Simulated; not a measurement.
# C₃H₁₂BNSi: inputs that go wrong

Aim: try 3 inputs for C₃H₁₂BNSi as typed, read how each ends, and find what has to change.

Program: an electronic-structure code, Gaussian basis. Level of theory: the settings change from run to run. These are calculated values, not measurements.

1 further run of the same task is left out (it didn't finish). Runs told in other sessions of the task aren't counted.

## (1) The relaxed structure

The geometry comes from an earlier relaxation with PBE0-D4 in a triple-zeta def2 set; it is a stationary point, not always the lowest conformer.

SMILES `BN[Si](C)(C)C`, 18 atoms, charge 0, spin multiplicity 1.

Atoms are counted from 1 here; the program's logs count them from 0.

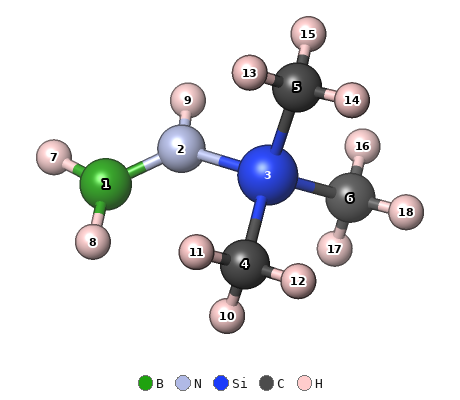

The geometry (boron green, nitrogen light blue, silicon blue, carbon dark grey, hydrogen pink); atoms are numbered from 1 in the order of the file.

## (2) Try 1

Input file in.yaml:

```yaml
crystal:
  periodic: [false, false, false]
  atoms:
    - {symbol: B, position_ang: [3.948628, -1.084997, 2.621109]}
    - {symbol: N, position_ang: [1.698839, 0.254812, 2.320914]}
    - {symbol: Si, position_ang: [-0.479163, 0.202640, -0.192333]}
    - {symbol: C, position_ang: [0.650119, -2.051105, -2.647588]}
    - {symbol: C, position_ang: [-0.733190, 3.472021, -1.509209]}
    - {symbol: C, position_ang: [-3.620262, -0.797169, 1.080909]}
    - {symbol: H, position_ang: [5.191080, -0.788018, 4.494214]}
    - {symbol: H, position_ang: [4.623586, -2.522171, 1.006402]}
    - {symbol: H, position_ang: [1.246573, 1.433695, 3.757165]}
    - {symbol: H, position_ang: [0.822992, -3.966787, -1.900111]}
    - {symbol: H, position_ang: [2.489195, -1.496427, -3.401755]}
    - {symbol: H, position_ang: [-0.696225, -2.095904, -4.215204]}
    - {symbol: H, position_ang: [1.081736, 4.108403, -2.261485]}
    - {symbol: H, position_ang: [-2.121864, 3.549290, -3.037470]}
    - {symbol: H, position_ang: [-1.326097, 4.821942, -0.060781]}
    - {symbol: H, position_ang: [-4.263315, 0.473576, 2.578696]}
    - {symbol: H, position_ang: [-3.525201, -2.704311, 1.867482]}
    - {symbol: H, position_ang: [-5.058301, -0.787944, -0.403065]}
basis:
  gaussian: {orbitals: aug-pcseg-2}
total_charge: -1
magnetization: {spin_polarized: true, initial_magnetization: 1}
hamiltonian: {xc: {name: PBE0-DH}}
output: {forces: true}
```

Started as:

```bash
> dft run in.yaml --threads 4 --pin off --events-out ev --progress --plain --max-ram 11315MiB
```

Log:

```text
Functional definition: PBE0-DH
  name "PBE0-DH"
  cite "Brémond & Adamo, J. Chem. Phys. 135, 024106 (2011) doi:10.1063/1.3604569"
  cite "Perdew, Burke & Ernzerhof, Phys. Rev. Lett. 77, 3865 (1996) doi:10.1103/PhysRevLett.77.3865"
  parameter a = 1/2
  parameter c = 1/8
  exchange = (1 - a)*pbe_x + a*exact_x
  correlation = (1 - c)*pbe_c + c*(mp2_os + mp2_ss)
3206 factors; integrals over basis functions are off by at most 7.9e-4 eV
mean field evaluation 1: about -13267.6433 eV, gradient 2.3e1 eV
mean field evaluation 2: about -13267.7230 eV, gradient 2.3e1 eV
mean field evaluation 4: about -13271.9142 eV, gradient 2.4e1 eV
mean field evaluation 8: about -13277.5917 eV, gradient 2.6e0 eV
mean field evaluation 16: about -13280.7611 eV, gradient 3.9e0 eV
mean field evaluation 32: about -13272.2206 eV, gradient 2.0e1 eV
Error: SIGTERM received: run cancelled behind 62 evaluations of the mean field
```

Run time: 91 s. Hardware: 4 threads of Arm Neoverse V2, shared host.

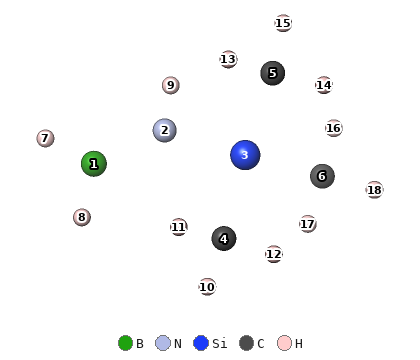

The geometry of this input.

Diagnosis: The run hit its time limit. The coordinates are in bohr but typed as ångström. The shortest distance is 1.91 Å (N2–H9), against 1.01 Å in the relaxed molecule. It also asks for charge -1 and multiplicity 2, another species or state than the molecule above. Fix: take the coordinates from the file in ångström, and set charge and spin to those of the species named.

## (3) Try 2

Input file in.yaml:

```yaml
crystal:
  periodic: [false, false, false]
  atoms:
    - {symbol: B, position_ang: [2.089523, -0.574155, 1.387031]}
    - {symbol: N, position_ang: [0.898987, 0.134841, 1.228174]}
    - {symbol: Si, position_ang: [-0.253562, 0.107232, -0.101778]}
    - {symbol: C, position_ang: [0.344028, -1.085397, -1.401043]}
    - {symbol: C, position_ang: [-0.387987, 1.837314, -0.798639]}
    - {symbol: C, position_ang: [-1.915760, -0.421843, 0.571992]}
    - {symbol: H, position_ang: [2.747000, -0.417001, 2.378235]}
    - {symbol: H, position_ang: [2.446695, -1.334675, 0.532565]}
    - {symbol: H, position_ang: [0.659658, 0.758678, 1.988205]}
    - {symbol: H, position_ang: [0.435509, -2.099132, -1.005495]}
    - {symbol: H, position_ang: [1.317225, -0.791875, -1.800130]}
    - {symbol: H, position_ang: [-0.368426, -1.109104, -2.230589]}
    - {symbol: H, position_ang: [0.572430, 2.174072, -1.196726]}
    - {symbol: H, position_ang: [-1.122842, 1.878203, -1.607359]}
    - {symbol: H, position_ang: [-0.701740, 2.551661, -0.032164]}
    - {symbol: H, position_ang: [-2.256048, 0.250605, 1.364587]}
    - {symbol: H, position_ang: [-1.865455, -1.431059, 0.988228]}
    - {symbol: H, position_ang: [-2.676736, -0.416962, -0.213293]}
basis:
  gaussian: {orbitals: def2-SVP, fitting: {mean_field: def2-universal-jkfit}}
magnetization: {spin_polarized: true, initial_magnetization: 0}
hamiltonian: {xc: {name: B3LYP5}}
accuracy: high
multiplicity: 3
```

The command is unchanged.

Log:

```text
Error: YAML parse error: error: line 27 column 1: unknown field `multiplicity`, expected one of crystal, accuracy, basis, kpoints, hamiltonian, magnetization, projection, total_charge, correlation, batch, efield, external_charges, scf, relax, neb, saddle, md, ramp, phonons, dielectric, real_time, elastic, magnetic_configurations, gw, evaluate, workflow, output, checkpoint, execution
  --> <input>:27:1
   |
25 | hamiltonian: {xc: {name: B3LYP5}}
26 | accuracy: high
27 | multiplicity: 3
   | ^ unknown field `multiplicity`, expected one of crystal, accuracy, basis, kpoints, hamiltonian, magnetization, projection, total_charge, correlation, batch, efield, external_charges, scf, relax, neb, saddle, md, ramp, phonons, dielectric, real_time, elastic, magnetic_configurations, gw, evaluate, workflow, output, checkpoint, execution
```

Run time: 0.05 s. Hardware: 4 threads of Arm Neoverse V2, shared host.

Diagnosis: Refused before any calculation. The input holds a key that doesn't belong there. Cure: remove the key, or spell it as the input reference has it.

## (4) Try 3

Input file in.yaml:

```yaml
crystal:
  periodic: [false, false, false]
  atoms:
    - {symbol: B, position_ang: [4.596951, -1.263142, 3.051467]}
    - {symbol: N, position_ang: [1.977770, 0.296650, 2.701983]}
    - {symbol: Si, position_ang: [-0.557836, 0.235911, -0.223913]}
    - {symbol: C, position_ang: [0.756862, -2.387874, -3.082294]}
    - {symbol: C, position_ang: [-0.853572, 4.042090, -1.757005]}
    - {symbol: C, position_ang: [-4.214671, -0.928056, 1.258383]}
    - {symbol: H, position_ang: [6.043401, -0.917402, 5.232116]}
    - {symbol: H, position_ang: [5.382730, -2.936285, 1.171643]}
    - {symbol: H, position_ang: [1.451247, 1.669092, 4.374051]}
    - {symbol: H, position_ang: [0.958119, -4.618091, -2.212089]}
    - {symbol: H, position_ang: [2.897894, -1.742125, -3.960287]}
    - {symbol: H, position_ang: [-0.810537, -2.440030, -4.907295]}
    - {symbol: H, position_ang: [1.259346, 4.782959, -2.632797]}
    - {symbol: H, position_ang: [-2.470251, 4.132046, -3.536191]}
    - {symbol: H, position_ang: [-1.543828, 5.613654, -0.070760]}
    - {symbol: H, position_ang: [-4.963306, 0.551332, 3.002091]}
    - {symbol: H, position_ang: [-4.104001, -3.148330, 2.174103]}
    - {symbol: H, position_ang: [-5.888820, -0.917316, -0.469244]}
basis:
  gaussian: {orbitals: aug-cc-pVTZ, fitting: {mean_field: cc-pVTZ-jkfit}}
total_charge: 1
magnetization: {spin_polarized: true, initial_magnetization: 1}
hamiltonian: {xc: {name: HSE06}, dispersion: d3bjatm}
output: {forces: true}
```

Same command.

Log:

```text
Functional definition: HSE06
  name "HSE06"
  cite "Heyd, Scuseria & Ernzerhof, J. Chem. Phys. 118, 8207 (2003) doi:10.1063/1.1564060"
  cite "Krukau, Vydrov, Izmaylov & Scuseria, J. Chem. Phys. 125, 224106 (2006) doi:10.1063/1.2404663"
  cite "Heyd & Scuseria, J. Chem. Phys. 120, 7274 (2004) doi:10.1063/1.1668634"
  cite "Ernzerhof & Perdew, J. Chem. Phys. 109, 3313 (1998) doi:10.1063/1.476928"
  cite "Perdew, Burke & Ernzerhof, Phys. Rev. Lett. 77, 3865 (1996) doi:10.1103/PhysRevLett.77.3865"
  parent pbe
  parameter a = 0.25
  parameter omega = 0.11/bohr
  # The whole range is PBE's own exchange, as in plane waves. The composition of these papers is wPBEh.
  exchange = pbe_x - a*pbe_x_sr(omega) + a*exact_x_sr(omega)
  correlation = pbe_c
876 factors; integrals over basis functions are off by at most 8.0e-1 eV
876 factors; integrals over basis functions are off by at most 8.4e-6 eV
mean field evaluation 1: about -13162.9412 eV, gradient 1.1e2 eV
mean field evaluation 2: about -12365.9267 eV, gradient 1.7e2 eV
mean field evaluation 4: about -12561.0553 eV, gradient 1.8e2 eV
mean field evaluation 8: about -13256.2778 eV, gradient 1.0e1 eV
mean field evaluation 16: about -13269.6955 eV, gradient 3.6e-1 eV
mean field evaluation 32: about -13269.8013 eV, gradient 8.1e-3 eV
Error: SIGTERM received: run cancelled behind 45 evaluations of the mean field
```

It took 91 s on 4 threads of Arm Neoverse V2, shared host.

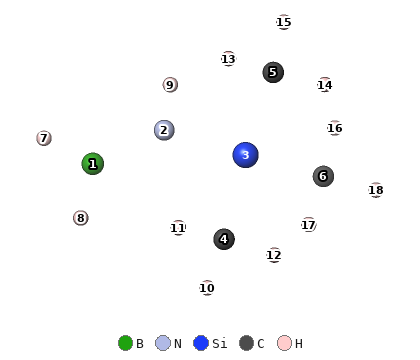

The geometry of this input.

Diagnosis: Time ran out. The geometry is stretched to more than twice its size. The shortest distance is 2.23 Å (N2–H9), against 1.01 Å in the relaxed molecule. It also asks for charge 1 and multiplicity 2, another species or state than the molecule above. Fix: use the relaxed coordinates, and set charge and spin to those of the species named.

## (5) How the tries ended

```tsv
try	level	ended	cause	time
1	PBE0-DH/aug-pcseg-2	timeout	the coordinates are in bohr but typed as ångström	91 s
2	B3LYP5/def2-SVP	refused	the input holds a key that doesn't belong there	0.05 s
3	HSE06/aug-cc-pVTZ	timeout	the geometry is stretched to more than twice its size	91 s
```

**Reading.** 2 timeout, 1 refused. A refusal costs next to no computing time.
